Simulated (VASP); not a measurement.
# Neighbours in CaF₂, shell by shell

Fluorite (CaF₂) (space group Fm3̄m, No. 225), with a = 5.391 Å. This is the relaxed structure, by PBEsol with D3(BJ) dispersion in VASP.

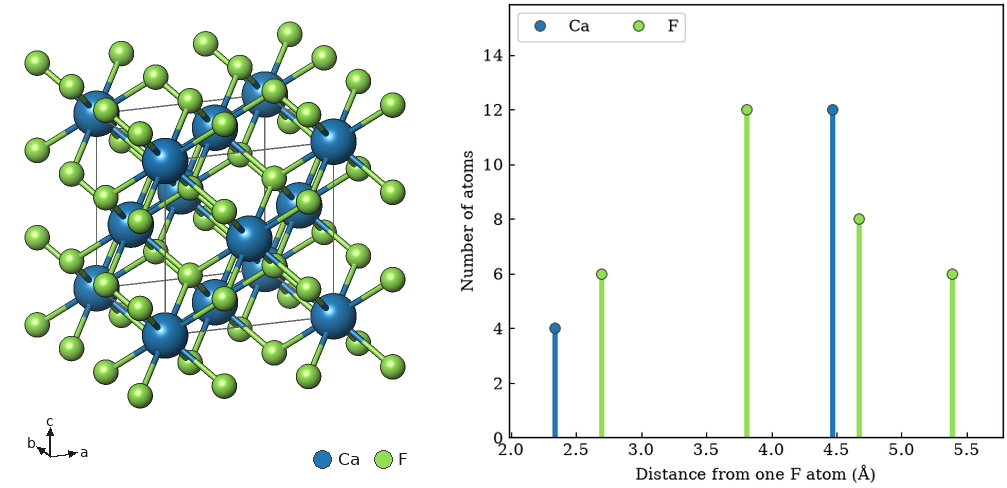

Counting outward from one F, the atoms come in shells: 4 Ca at 2.33 Å, 6 F at 2.70 Å, 12 F at 3.81 Å and 12 Ca at 4.47 Å. These are the distances at which a pair distribution function of the crystal peaks. The nearest other F atoms lie 2.70 Å away, 1.15 times as far as the first shell.

```
distance (Å)  element  atoms
       2.334       Ca      4
       2.695        F      6
       3.812        F     12
       4.470       Ca     12
       4.668        F      8
       5.391        F      6
```

The run (VASP, cell relaxation, PBEsol+D3(BJ), CaF2, 3 atoms, k-mesh 10×10×10, cutoff 520 eV) took 25 s on 8 MPI ranks of AMD EPYC 7R43 (Zen 3), shared host.
